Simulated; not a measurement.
**MoSe2 (P6_3/mmc): phonons and vibrational spectra**

Wanted: phonon frequencies of MoSe2 (P6_3/mmc) and what follows from them.

Main program and level: unnamed code; DFT PBE, scalar-relativistic, plane waves, PAW; PAW set soft_1.

Experimental background.

“Emergence of superconductivity in (NH3)yMxMoSe2 (M: Li, Na and K)” (2016, pmc:4941414) reports for MoSe2, 2H hexagonal, by single-crystal XRD (crystal separated from a vapour-transport-grown agglomeration): lattice constant a (a of pristine MoSe2) 3.289 ± 0.007 Å [piece separated from a vapour-transport agglomeration; fairly large uncertainty]; lattice constant c (c of pristine MoSe2) 12.96 ± 0.03 Å [piece separated from a vapour-transport agglomeration; fairly large uncertainty].

For MoSe2, 2H (commercial single crystal, 300 K), “Raman Scattering with infrared excitation resonant with MoSe2 indirect band gap” (2022, arxiv:2208.02505) gives, by FTIR transmission, Tauc procedure: band gap (indirect gap from Tauc analysis of absorbance) 1.16 ± 0.02 eV [Tauc extrapolation of absorbance; indirect phonon-assisted edge, differs from the PL …].

For MoSe2, 2H (bulk MoSe2 reference, 300 K), “Molecular beam epitaxial growth of MoSe2 on graphite, CaF2 and graphene” (2014, arxiv:1412.5728) gives, by Raman, 488 nm: Raman mode (E2g(1)) 286.1 cm⁻¹ [weak line in bulk; relatively high laser power, local heating possible].

The database entry behind the starting cell has ideal inner coordinates that were not refined, so it need not match the best structure at ambient conditions.

## (1) Set-up

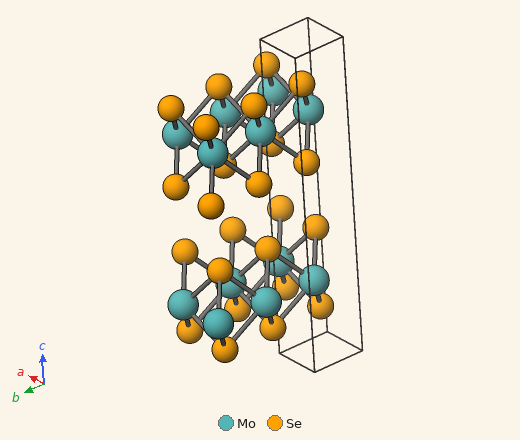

Start, viewed from a free direction; molybdenum teal, selenium orange. 2×3×1 cells are drawn.

## (2) Rough relaxation

The start is far from rest, so a relaxation with loose tolerances brings it close first.

The input, input.yaml:

```yaml
crystal:
  lattice:
    - [3.288, 0.0, 0.0]
    - [-1.644, 2.8474915276, 0.0]
    - [0.0, 0.0, 12.9]
  atoms:
    - { symbol: Mo, position: [0.3333333333, 0.6666666667, 0.25] }
    - { symbol: Mo, position: [0.6666666667, 0.3333333333, 0.75] }
    - { symbol: Se, position: [0.3333333333, 0.6666666667, 0.625] }
    - { symbol: Se, position: [0.6666666667, 0.3333333333, 0.125] }
    - { symbol: Se, position: [0.3333333333, 0.6666666667, 0.875] }
    - { symbol: Se, position: [0.6666666667, 0.3333333333, 0.375] }
kpoints:
  mp_grid: { grid: [9, 9, 2] }
hamiltonian:
  xc: pbe
  pseudopotentials: { kind: paw, paw: { folder: soft_1 } }
scf:
  occupations: { method: gaussian, width: 0.1 }
output:
  forces: true
  stress: true
  eigenvalues: true
relax:
  adjacent_minimum: "off"
  f_tol: 0.05
  max_steps: 80
  cell: { stress_tol: 0.5 }
```

Launch:

```console
> dft run input.yaml --threads 4 --pin off --max-ram 15360MiB --backend cpu --events-out ev --progress --plain --runs-dir out
```

Numbers of over 12 decimals in the logs are rounded to 6 here.

Log:

```text
The last accepted step is kept in <dir> (removed where the run ends without a failure and the disk answers)
Engine: dft, aarch64-unknown-linux-gnu
Pseudopotentials: kind: paw
Pseudopotential: Mo, paw, valence charge 14, recommended cutoff 420 eV (normal), soft_1/Mo.paw
Pseudopotential: Se, paw, valence charge 16, recommended cutoff 420 eV (normal), soft_1/Se.paw
Functional definition: PBE
  parameter kappa = 0.804
  parameter beta = 0.066725
  exchange = pbe_x(kappa = kappa, mu = beta*pi^2/3)
  correlation = pbe_c(beta = beta)
[...]
F+E_penalty+E_count = -31792.57288197 eV   max|allowed force component| = 1.209e-2 eV/Å   (the final SCF, on the basis selected at the relaxed cell)
  cell:  # Å, volume = 137.7322 Å³
    - [3.321110, 0, 0]
    - [-1.660555, 2.876166, 0]
    - [0, 0, 14.419101]
  atoms:
    - { symbol: Mo, position: [0.333333, 0.666667, 0.250000] }
    - { symbol: Mo, position: [0.666667, 0.333333, 0.750000] }
    - { symbol: Se, position: [0.333333, 0.666667, 0.634357] }
    - { symbol: Se, position: [0.666667, 0.333333, 0.134357] }
    - { symbol: Se, position: [0.333333, 0.666667, 0.865643] }
    - { symbol: Se, position: [0.666667, 0.333333, 0.365643] }
```

The job ended after 16 s (4 threads of Arm Neoverse V2, shared host; peak memory 0.57 GiB).

Relaxation path:

```tsv
step	energy less that of the first step (eV)	largest force component (eV/Å)	pressure (GPa)	volume (Å³)
1	0.0000	1.1002	8.02	120.78
2	-0.1390	0.7566	-3.30	129.81
3	-0.2046	0.1582	-0.72	136.42
4	-0.2333	0.0373	0.41	133.67
5	-0.2354	0.0260	0.26	134.88
6	-0.2376	0.0136	0.08	137.73
7	-0.2424	0.0121	0.12	137.73
```

The log counts 1 steps on a newly chosen plane-wave basis, not all of them marked here; energy and pressure can jump at such steps.

The run keeps the 24 symmetry operations that it works with, so distortions that break them were not tested.

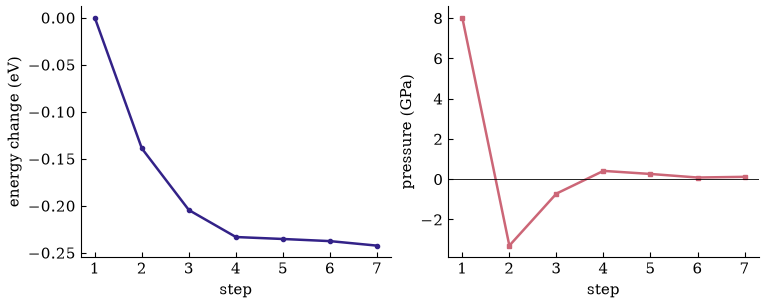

Energy and pressure along the relaxation.

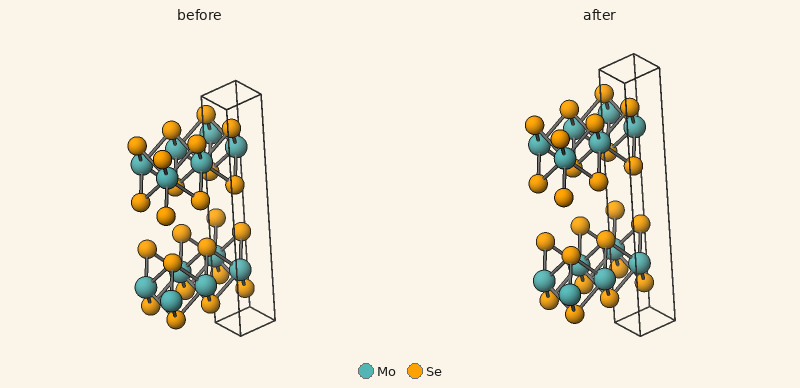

Before and after, at one scale.

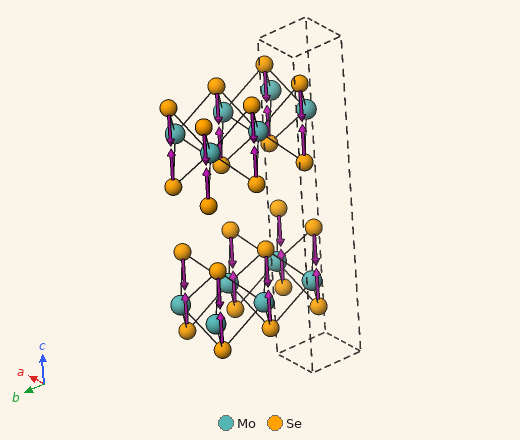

Displacements in the relaxation, exaggerated, measured against the changing cell; the longest in the cell stands for 0.13 Å. 2×3×1 cells are drawn.

```tsv
conventional cell, symmetrised	before	after	change
a (Å)	3.288	3.321	+1.0 %
b (Å)	3.288	3.321	+1.0 %
c (Å)	12.900	14.419	+11.8 %
volume (Å³/atom)	20.13	22.96	+14.0 %
```

The atoms that moved most (Å, as changes of fractional coordinates times the final cell):

```tsv
atom	dx	dy	dz	length
Se5	0.000	0.000	-0.135	0.135
Se6	0.000	0.000	-0.135	0.135
Se4	0.000	0.000	0.135	0.135
Se3	0.000	0.000	0.135	0.135
```

The relaxed structure:

```xyz
6
Lattice="3.3211 0.0000 0.0000 -1.6606 2.8762 0.0000 0.0000 0.0000 14.4191" Properties=species:S:1:pos:R:3 pbc="T T T"
Mo    0.0000    1.9174    3.6048
Mo    1.6606    0.9587   10.8143
Se    0.0000    1.9174    9.1469
Se    1.6606    0.9587    1.9373
Se    0.0000    1.9174   12.4818
Se    1.6606    0.9587    5.2722
```

This step gave:

- pressure: 0.1171 GPa
- gap on the k-mesh: 1.356 eV
- volume per atom: 22.96 Å³
- direct gap on mesh: 1.414 eV

In this step the volume went from 20.13 to 22.96 Å³/atom.

## (3) Relaxation

Harmonic phonons are second derivatives at a point where the forces vanish, and they are wanted at zero stress, so atoms and cell are relaxed first.

The input, input.yaml:

```yaml
crystal:
  lattice:
    - [3.321110035, 0.0, 0.0]
    - [-1.6605550175, 2.876165659, 0.0]
    - [0.0, 0.0, 14.419101355]
  atoms:
    - { symbol: Mo, position: [0.3333333333, 0.6666666667, 0.25] }
    - { symbol: Mo, position: [0.6666666667, 0.3333333333, 0.75] }
    - { symbol: Se, position: [0.3333333333, 0.6666666667, 0.63435719] }
    - { symbol: Se, position: [0.6666666667, 0.3333333333, 0.13435719] }
    - { symbol: Se, position: [0.3333333333, 0.6666666667, 0.86564281] }
    - { symbol: Se, position: [0.6666666667, 0.3333333333, 0.36564281] }
kpoints:
  mp_grid: { grid: [9, 9, 2] }
hamiltonian:
  xc: pbe
  pseudopotentials: { kind: paw, paw: { folder: soft_1 } }
scf:
  occupations: { method: gaussian, width: 0.02 }
output:
  forces: true
  stress: true
  eigenvalues: true
  write_density: true
  write_potential: true
  elf: true
  volumetric_format: npy
relax:
  adjacent_minimum: "off"
  f_tol: 0.005
  max_steps: 80
  cell: { stress_tol: 0.05 }
```

Log:

```text
[...]
Crystal: 6 atoms, lattice volume = 137.732 Å³
Basis set: ecut = 420 eV, 2737 PW (Γ), exchange–correlation on 48×48×200 points (8 copies of the dense FFT grid, shifted against one another)
Bands: 56, of which v1, the nominal top of the filled ones, is band 46 counted from 1 (45 counted from 0)
Symmetry: 24 space group operations
[...]
k-points: 24 of 162
[...]
SCF iter   1: F=—  HF=-31793.926830 eV  |F-HF|=—  |Δ(HF+E_count)|=         —  Δρ=3.92e-2  dr2=5.28e0  ethr=3.10e-3  ⟨swp⟩=6.7  Hψ=4910  notcnv=0
[...]
SCF iter   6: F=—  HF=-31792.572668 eV  |F-HF|=—  |Δ(HF+E_count)|=   1.54e-3  Δρ=2.90e-4  dr2=1.93e-4  ethr=4.12e-6  ⟨swp⟩=2.0  Hψ=1908  notcnv=0  defer=48
[...]
SCF converged after 8 iterations
Free energy (F): -31792.575611 eV
[...]
Internal energy: -31792.575611 eV  (E = F + TS)
E sigma→0 (E₀):  -31792.575611 eV
Fermi energy:    9.750094 eV
[...]
--- Forces (eV/Å), atoms counted from 1 ---
  atom   1  Mo     0.00000000     0.00000000    -0.00000000
  atom   2  Mo     0.00000000    -0.00000000     0.00000000
  atom   3  Se     0.00000000     0.00000000    -0.00401515
  atom   4  Se     0.00000000    -0.00000000    -0.00401515
  atom   5  Se    -0.00000000     0.00000000     0.00401515
  atom   6  Se     0.00000000    -0.00000000     0.00401515
  max |Σ_I F_I| component: 1.62e-17 eV/Å
--- Stress (GPa, compression-positive) ---
        0.020539       0.000000       0.000000
        0.000000       0.020539       0.000000
        0.000000       0.000000       0.039369
  P = ⅓ Tr σ = 0.0268 GPa (0.268 kbar)
--- Band table (eV; the first three rows and the last of 24) ---
  k-point 0: bands = [... 42 lower, 7.8647, 7.8647, 8.5515, 9.0126, 11.8381, 11.8381, 11.8458, 11.8458, ... 6 higher]
  k-point 1: bands = [... 42 lower, 7.8626, 7.8626, 8.8459, 8.8459, 11.8418, 11.8418, 11.8418, 11.8418, ... 6 higher]
  k-point 2: bands = [... 42 lower, 7.9265, 8.2525, 8.5381, 8.8774, 11.3697, 11.4212, 11.4989, 11.5771, ... 6 higher]
  k-point 23: bands = [... 42 lower, 6.9082, 6.9082, 9.0163, 9.0163, 10.4647, 10.4647, 11.5941, 11.5941, ... 6 higher]
--- Relaxed structure (5 steps of the walk, 5 accepted, 1 SCFs on fresh bases) ---
[...]
cell:  # Å, volume = 143.8109 Å³
    - [3.320288, 0, 0]
    - [-1.660144, 2.875454, 0]
    - [0, 0, 15.062939]
  atoms:
    - { symbol: Mo, position: [0.333333, 0.666667, 0.250000] }
    - { symbol: Mo, position: [0.666667, 0.333333, 0.750000] }
    - { symbol: Se, position: [0.333333, 0.666667, 0.639228] }
    - { symbol: Se, position: [0.666667, 0.333333, 0.139228] }
    - { symbol: Se, position: [0.333333, 0.666667, 0.860772] }
    - { symbol: Se, position: [0.666667, 0.333333, 0.360772] }
```

It took 15 s on 4 threads; peak memory 0.58 GiB; 59 s of CPU time.

The steps of the relaxation:

```tsv
step	energy less that of the first step (eV)	largest force component (eV/Å)	pressure (GPa)	volume (Å³)
1	0.0000	0.0121	0.12	137.73
2	-0.0005	0.0153	-0.01	138.40
3	-0.0014	0.0074	-0.17	141.39
4	-0.0018	0.0036	0.11	143.71
5	-0.0018	0.0044	0.03	143.81
6	-0.0027	0.0040	0.03	143.81
```

The log counts 1 steps on a newly chosen plane-wave basis, not all of them marked here; energy and pressure can jump at such steps.

Forces are held to the 24 operations that the run works with; a distortion that breaks them can't arise in this run.

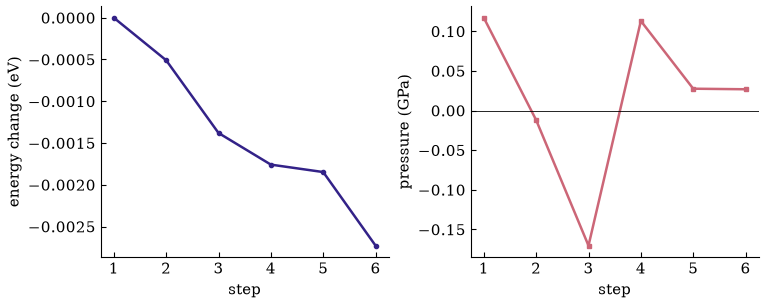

Energy and pressure along the relaxation.

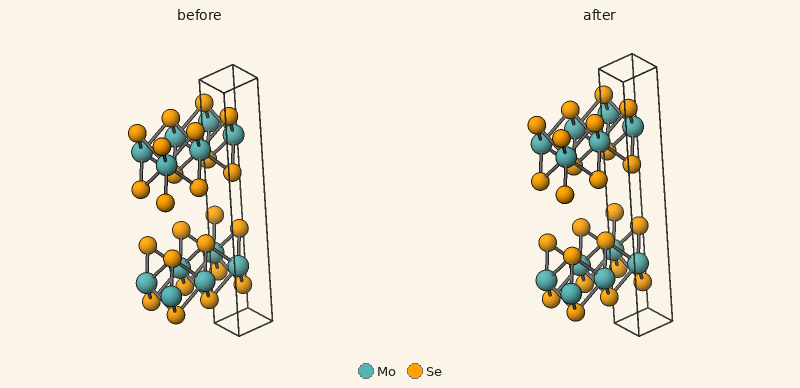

Before and after, at one scale.

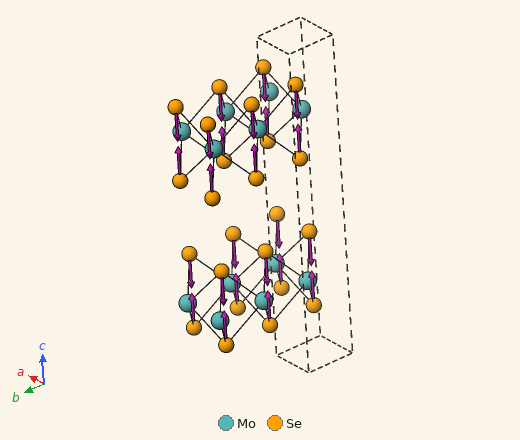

Displacements in the relaxation, exaggerated, measured against the changing cell; the longest in the cell stands for 0.07 Å. 2×3×1 cells are drawn.

```tsv
conventional cell, symmetrised	before	after	change
a (Å)	3.321	3.320	-0.0 %
b (Å)	3.321	3.320	-0.0 %
c (Å)	14.419	15.063	+4.5 %
volume (Å³/atom)	22.96	23.97	+4.4 %
```

The atoms that moved most (Å, as changes of fractional coordinates times the final cell):

```tsv
atom	dx	dy	dz	length
Se3	0.000	0.000	0.073	0.073
Se6	0.000	0.000	-0.073	0.073
Se4	0.000	0.000	0.073	0.073
Se5	0.000	0.000	-0.073	0.073
```

The relaxed structure:

```cif
data_structure
_symmetry_space_group_name_H-M 'P 1'
_symmetry_Int_Tables_number 1
_cell_length_a 3.3203
_cell_length_b 3.3203
_cell_length_c 15.0629
_cell_angle_alpha 90.000
_cell_angle_beta 90.000
_cell_angle_gamma 120.000
_cell_volume 143.81
loop_
_atom_site_label
_atom_site_type_symbol
_atom_site_fract_x
_atom_site_fract_y
_atom_site_fract_z
_atom_site_occupancy
Mo1 Mo 0.33333 0.66667 0.25000 1
Mo2 Mo 0.66667 0.33333 0.75000 1
Se3 Se 0.33333 0.66667 0.63923 1
Se4 Se 0.66667 0.33333 0.13923 1
Se5 Se 0.33333 0.66667 0.86077 1
Se6 Se 0.66667 0.33333 0.36077 1
```

Numbers from this step:

```
pressure           : 0.02682 GPa
gap on the k-mesh  : 1.428 eV
volume per atom    : 23.97 Å³
direct gap on mesh : 1.428 eV
```

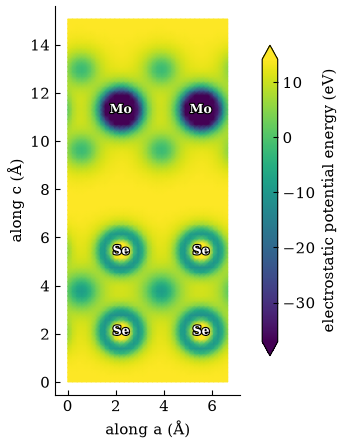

Electrostatic potential energy in the ac plane at fractional y = 0.333, with atoms of Mo and Se within 0.2 Å of it. With pseudopotentials it is smooth inside the atoms' cores, unlike the true potential.

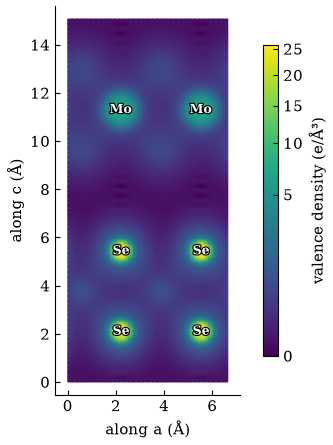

Valence density in the ac plane at fractional y = 0.333, with atoms of Mo and Se within 0.2 Å of it. It is the smooth field of the valence electrons, not physical close to the nuclei. The colour scale is stretched toward low values.

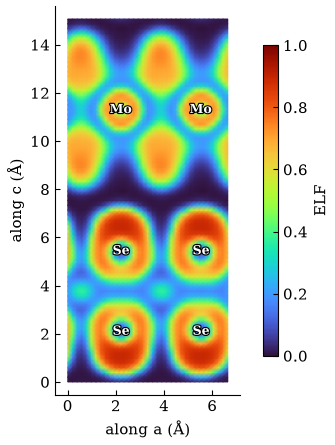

ELF in the ac plane at fractional y = 0.333, with atoms of Mo and Se within 0.2 Å of it. It is the smooth field of the valence electrons, not physical close to the nuclei.

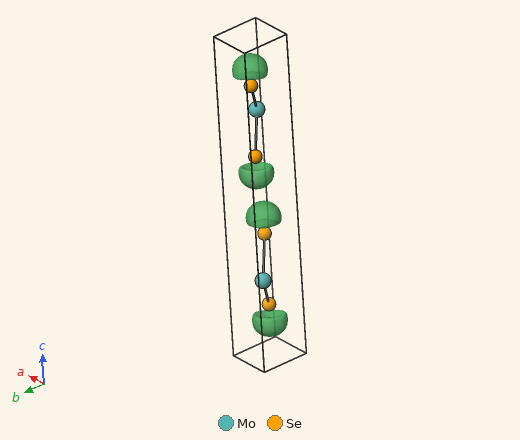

Surface of ELF = 0.81.

In this step the volume went from 22.96 to 23.97 Å³/atom.

## (4) Relaxing to small forces for the phonons

Phonons need a cell at rest on their own settings, so the relaxation is repeated with tight tolerances on forces and stress, using the mesh and the filling of the phonon run that follows.

The input, input.yaml:

```yaml
crystal:
  lattice:
    - [3.3202878138, 0.0, 0.0]
    - [-1.6601439069, 2.8754535947, 0.0]
    - [0.0, 0.0, 15.0629393573]
  atoms:
    - { symbol: Mo, position: [0.3333333333, 0.6666666667, 0.25] }
    - { symbol: Mo, position: [0.6666666667, 0.3333333333, 0.75] }
    - { symbol: Se, position: [0.3333333333, 0.6666666667, 0.6392281415] }
    - { symbol: Se, position: [0.6666666667, 0.3333333333, 0.1392281415] }
    - { symbol: Se, position: [0.3333333333, 0.6666666667, 0.8607718585] }
    - { symbol: Se, position: [0.6666666667, 0.3333333333, 0.3607718585] }
kpoints:
  mp_grid: { grid: [9, 9, 2] }
hamiltonian:
  xc: pbe
  pseudopotentials: { kind: paw, paw: { folder: soft_1 } }
scf:
  occupations: { method: fixed }
output:
  forces: true
  stress: true
  eigenvalues: true
relax:
  adjacent_minimum: "off"
  f_tol: 0.001
  max_steps: 60
  cell: { stress_tol: 0.01 }
```

Log:

```text
[...]
Crystal: 6 atoms, lattice volume = 143.811 Å³
Basis set: ecut = 420 eV, 2847 PW (Γ), exchange–correlation on 48×48×216 points (8 copies of the dense FFT grid, shifted against one another)
Bands: 56, of which v1, the nominal top of the filled ones, is band 46 counted from 1 (45 counted from 0)
Symmetry: 24 space group operations
[...]
k-points: 24 of 162
[...]
cell:  # Å, volume = 144.4306 Å³
    - [3.320447, 0, 0]
    - [-1.660223, 2.875591, 0]
    - [0, 0, 15.126396]
  atoms:
    - { symbol: Mo, position: [0.333333, 0.666667, 0.25] }
    - { symbol: Mo, position: [0.666667, 0.333333, 0.75] }
    - { symbol: Se, position: [0.333333, 0.666667, 0.639681] }
    - { symbol: Se, position: [0.666667, 0.333333, 0.139681] }
    - { symbol: Se, position: [0.333333, 0.666667, 0.860319] }
    - { symbol: Se, position: [0.666667, 0.333333, 0.360319] }
[key lines of the parts left out:]
SCF converged after 8 iterations
Free energy (F): -31792.575640 eV
Fermi energy:    8.973979 eV
P = ⅓ Tr σ = 0.0013 GPa (0.013 kbar)
```

Run time: 17 s. Hardware: 4 threads; peak memory 0.59 GiB.

Step by step:

```tsv
step	energy less that of the first step (eV)	largest force component (eV/Å)	pressure (GPa)	volume (Å³)
1	0.0000	0.0040	0.03	143.81
2	0.0000	0.0042	-0.02	143.87
3	0.0000	0.0003	0.00	143.90
4	0.0000	0.0010	0.01	143.94
5	0.0000	0.0002	0.00	144.08
6	0.0001	0.0004	0.00	144.43
7	0.0000	0.0004	0.00	144.43
```

The log counts 1 steps on a newly chosen plane-wave basis, not all of them marked here; energy and pressure can jump at such steps.

The run keeps the 24 symmetry operations that it works with, so distortions that break them were not tested.

```tsv
conventional cell, symmetrised	before	after	change
a (Å)	3.320	3.320	+0.0 %
b (Å)	3.320	3.320	+0.0 %
c (Å)	15.063	15.126	+0.4 %
volume (Å³/atom)	23.97	24.07	+0.4 %
```

The relaxed structure:

```xyz
6
Lattice="3.3204 0.0000 0.0000 -1.6602 2.8756 0.0000 0.0000 0.0000 15.1264" Properties=species:S:1:pos:R:3 pbc="T T T"
Mo    0.0000    1.9171    3.7816
Mo    1.6602    0.9585   11.3448
Se    0.0000    1.9171    9.6761
Se    1.6602    0.9585    2.1129
Se    0.0000    1.9171   13.0135
Se    1.6602    0.9585    5.4503
```

This step gave:

```
pressure           : 0.001254 GPa
gap on the k-mesh  : 1.429 eV
volume per atom    : 24.07 Å³
direct gap on mesh : 1.429 eV
```

The largest force component left is 0.39 meV/Å and the pressure is 0.001 GPa, within the tolerances set. The cell now holds 24.07 Å³/atom.

(Part 1 of 2 ends here.)

[Logs are printed without paths, hosts, clocks, repeated set-up lines and the standing remarks that a program may print on its own settings, such as how far it seeks lower states.]

[Hosts, paths, dates, database ids (printed as entryN), source tags and the programs' standing remarks are cut or masked in the printed files.]
